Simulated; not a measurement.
# BaTiO3: what the fields show

Input file:

```
crystal:
  lattice:
    - [3.9940950307, 0.0, 0.0]
    - [0.0, 3.9940950307, 0.0]
    - [0.0, 0.0, 3.9940950307]
  atoms:
    - { symbol: Ba, position: [0.5, 0.5, 0.5] }
    - { symbol: Ti, position: [0.0, 0.0, 0.0] }
    - { symbol: O, position: [0.5, 0.0, 0.0] }
    - { symbol: O, position: [0.0, 0.5, 0.0] }
    - { symbol: O, position: [0.0, 0.0, 0.5] }
kpoints:
  mp_grid: { grid: [6, 6, 6] }
  band_path:
    path: [[0.0, 0.0, 0.0], [0.0, 0.5, 0.0], [0.5, 0.5, 0.0], [0.5, 0.5, 0.5]]
    npoints: 1
hamiltonian:
  xc: r2scan
scf:
  occupations: { method: fixed }
  n_extra_bands: 5
output:
  forces: true
  stress: true
  eigenvalues: true
  write_density: true
  write_potential: true
  elf: true
  volumetric_format: npy
```

Command:

```sh
dft run input.yaml --threads 2 --pin off --max-ram 18432MiB --backend cpu --events-out ev --progress --plain --runs-dir out
```

Below, planes, directions and counts refer to the conventional cell (a = 3.99 Å, b = 3.99 Å, c = 3.99 Å, α = 90.00°, β = 90.00°, γ = 90.00°).

Space group Pm-3m; a structure from a database of computed crystals, not necessarily the ambient phase; started from the database structure prototype, which need not be the ambient phase; computed without spin polarisation.

Method: DFT, r2SCAN, plane waves, PAW.

The density is the valence pseudo-density of a PAW calculation; it isn't the true density close to the nuclei.

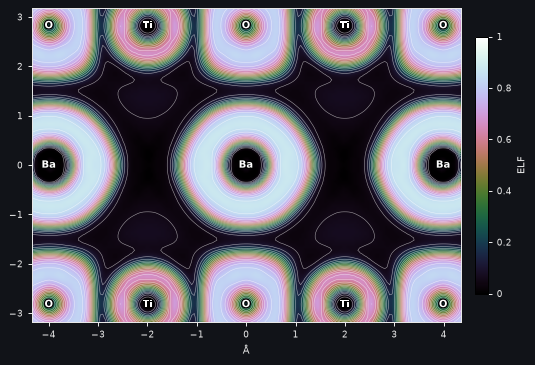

Figure 1. Electron localisation function on the (011) plane of the conventional cell.

Read the bonding off the picture.

- Atoms in the plane: Ba, Ti and O.
- Ti–O (2.00 Å): the ELF peaks at about 0.80 in the valence shell of O, 0.6 Å from its nucleus, and is about 0.20 at the midpoint; no shared electron pair shows on this line.
- Ba–O (2.82 Å): the ELF is about 0.10 at the midpoint: a closed-shell, largely ionic contact.
- The features right at Ba and Ti lie inside the PAW spheres, where the map follows smoothed inner orbitals and isn't to be read closely.

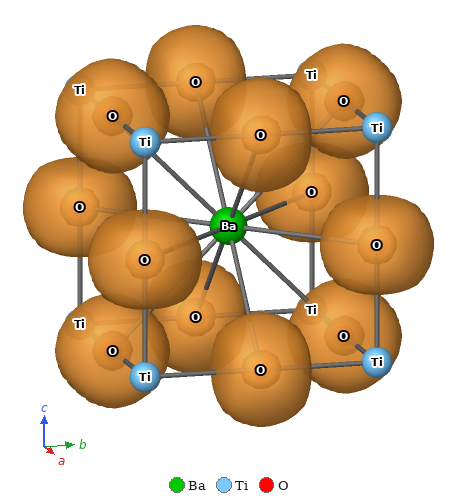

Figure 2. Isosurface of the ELF at 0.65 (orange), seen slightly off an axis. Only the valence region is drawn (cores and ρ < 0.01 e/Å³ removed). Sticks mark near contacts.

What do the ELF domains correspond to?

The ELF exceeds this value in three regions wrapped around O (the valence shell of each), counted in one cell of 5 atoms. Any copies at cell faces, edges or corners count once.

Metal or insulator at this level of theory?

It is gapped, with a Kohn–Sham gap of 2.2 eV on the k-point mesh, an upper bound to the gap of this method.

Timing: the r2SCAN single point behind this (5 atoms in its input) took 2.6 s of wall time on 2 threads of AMD EPYC 7R13 (Zen 3), with a peak memory of 0.63 GiB. The host was shared, and the program was a development build.
